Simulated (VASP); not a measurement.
# Electron bands of LaSb, by element

LaSb (space group Fm3̄m, No. 225); a = 6.490 Å. An r²SCAN calculation by VASP (a plane-wave cutoff of 350 eV and 6 × 6 × 6 k-points). The size of the dots shows how much of each state lies on each element, as shares of the weight projected on atoms.

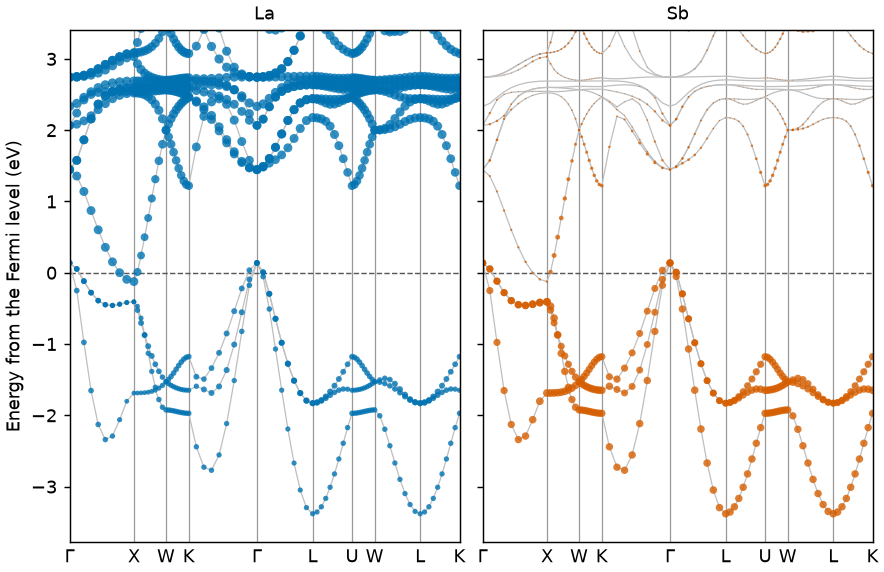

Within 0.3 eV of the Fermi level the states on these lines have 50 % of their weight on Sb and 50 % on La. The run leaves out spin–orbit coupling, which for Sb splits and shifts bands noticeably.

Run time: 64 s on 4 MPI ranks of AMD EPYC 9R14 (Zen 4), shared host (VASP, SCF and bands, r2SCAN, LaSb, 2 atoms, k-mesh 6×6×6, cutoff 350 eV).
